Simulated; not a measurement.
# TiH2: the cost of one run

Method: DFT PBE, scalar-relativistic, plane waves, PAW.

1 further run of the same task is left out (it didn't finish). Runs told in other sessions of the task aren't counted.

## 1. The starting structure

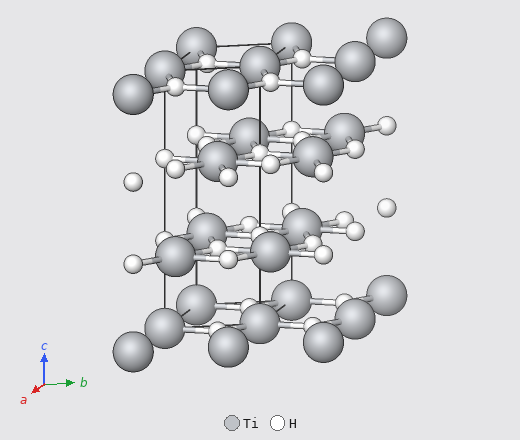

The starting structure, seen slightly off an axis (titanium light grey, hydrogen white). 2×2×1 cells are drawn. Atoms on the faces are drawn again on the opposite ones. The cell drawn here is the conventional one.

As a file:

```
Ti H
1.0
     1.49791    0.86482    2.74464
    -1.49791    0.86482    2.74464
     0.00000   -1.72964    2.74464
Ti H
1 2
Direct
  0.00000 0.00000 0.00000
  0.34035 0.34035 0.34035
  0.65965 0.65965 0.65965
```

The guess is a distorted database cell: TiH2 type (Fm-3m) distorted into a subgroup (R-3m, No. 166).

## 2. Probe: one point on a coarse mesh

File input.yaml:

```yaml
crystal:
  lattice:
    - [1.49790853, 0.86481789, 2.74464398]
    - [-1.49790853, 0.86481789, 2.74464398]
    - [0.0, -1.72963578, 2.74464398]
  atoms:
    - { symbol: Ti, position: [0.0, 0.0, 0.0] }
    - { symbol: H, position: [0.34035207, 0.34035207, 0.34035207] }
    - { symbol: H, position: [0.65964793, 0.65964793, 0.65964793] }
basis:
  ecutwfc: 420
kpoints:
  mp_grid: { grid: [6, 6, 6] }
hamiltonian:
  xc: pbe
scf:
  occupations: { method: gaussian, width: 0.1 }
  lower_state_search: "off"
output:
  forces: true
  stress: true
  eigenvalues: true
```

The run is started by

```bash
$ dft run input.yaml --threads 1 --pin off --max-ram 2560MiB --backend cpu --events-out ev --progress --plain --runs-dir out
```

**Question.** How long does this run take on 1 thread of Arm Neoverse N1, shared host, and how much memory does it need?

About 1.4 s, with a peak of 0.26 GiB.
